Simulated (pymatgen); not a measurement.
# CuAgO₂ seen with X-rays and with neutrons

CuAgO₂ in the triclinic space group P1̄, with a = 2.932 Å, b = 3.910 Å, c = 4.486 Å, α = 73.9°, β = 71.4° and γ = 71.8° (computed by DFT). Both patterns were computed from this one structure by kinematic theory, for Cu Kα₁ radiation (1.5406 Å) and neutrons of 1.594 Å (nuclear scattering alone). The axis d doesn’t depend on the wavelength, so lines of the same planes stand at the same place.

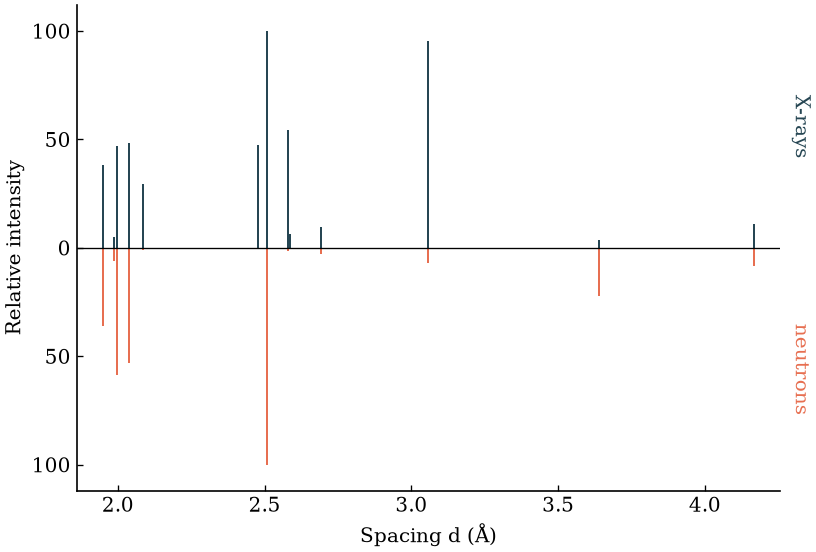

(011̄), at d = 2.508 Å, is the strongest line with both in the range shown. (011) goes from 95 % with X-rays to 7 % with neutrons. X-rays scatter from electrons, so Ag with 47 of them outweighs O with 8, and the atoms' scattering falls off towards small d. Neutrons scatter from nuclei, without such a fall-off, and with scattering lengths that have nothing to do with the number of electrons: 5.9 fm for Ag, 7.7 fm for Cu and 5.8 fm for O. The X-ray pattern was computed with B factors of 0.5 to 0.8 Å², the neutron pattern with B factors of 1.3 to 1.6 Å². Both patterns are scaled to their strongest line in the range shown; lines under about 2 % are missing. The run says nothing on whether this crystal structure is the stable one.

Run times and hardware (pymatgen, CuAgO2), all on 1 thread of Arm Neoverse V2, shared host:

| run | wall time |
| --- | --- |
| X-ray powder pattern | 1.3 s |
| neutron powder pattern | 1.3 s |
